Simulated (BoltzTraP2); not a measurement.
# GeI₂: Seebeck coefficient across the gap

GeI₂, trigonal, space group P3̄m1 (No. 164), a = 4.195 Å and c = 6.908 Å. Bands from the unnamed code with PBEsol, interpolated and summed by BoltzTraP2 with a constant relaxation time.

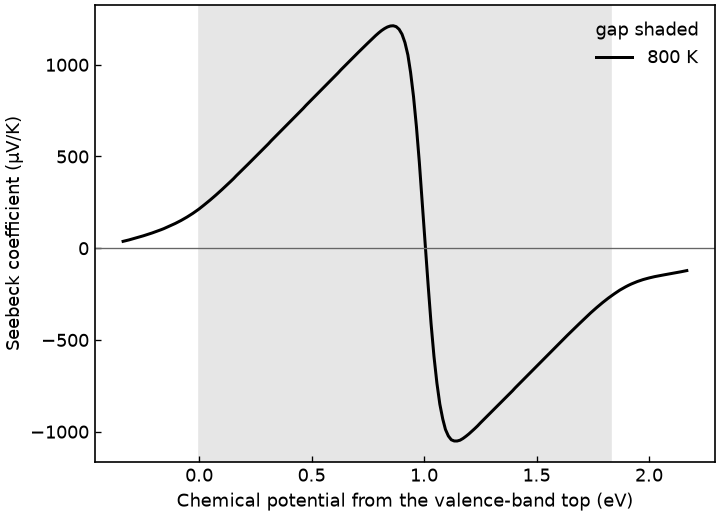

At 800 K S reaches 1212 µV/K on the hole side of the gap and −1051 µV/K on the electron side. It passes through zero at 1.01 eV, where the parts of holes and electrons cancel, close to the middle of the gap. The rule of Goldsmid and Sharp, E_g ≈ 2e|S|T at the largest |S|, gives 1.94 eV; the gap of these bands is 1.83 eV. PBEsol tends to make gaps too small, and the peaks with them. Spin–orbit coupling is left out; it would split the bands at the edges, which can change the curves for holes most.

Unless a measurement is named, the values are calculated.

Measured cost of this study's runs, whether or not they are used above (PBEsol, GeI2, 3 atoms), all on 2 threads of Arm Neoverse V2, shared host:

| program | run | k-mesh | cutoff | dense mesh | wall time |
| --- | --- | --- | --- | --- | --- |
| unnamed code | cell relaxation | 9×9×4 | 420 eV | – | 18 s |
| unnamed code | SCF, dense-mesh levels and bands, from a saved state | 9×9×4 | 420 eV | 18×18×8 | 21 s |
| BoltzTraP2 | BoltzTraP2 interpolation and integration | – | – | 18×18×8 | 3.7 s |
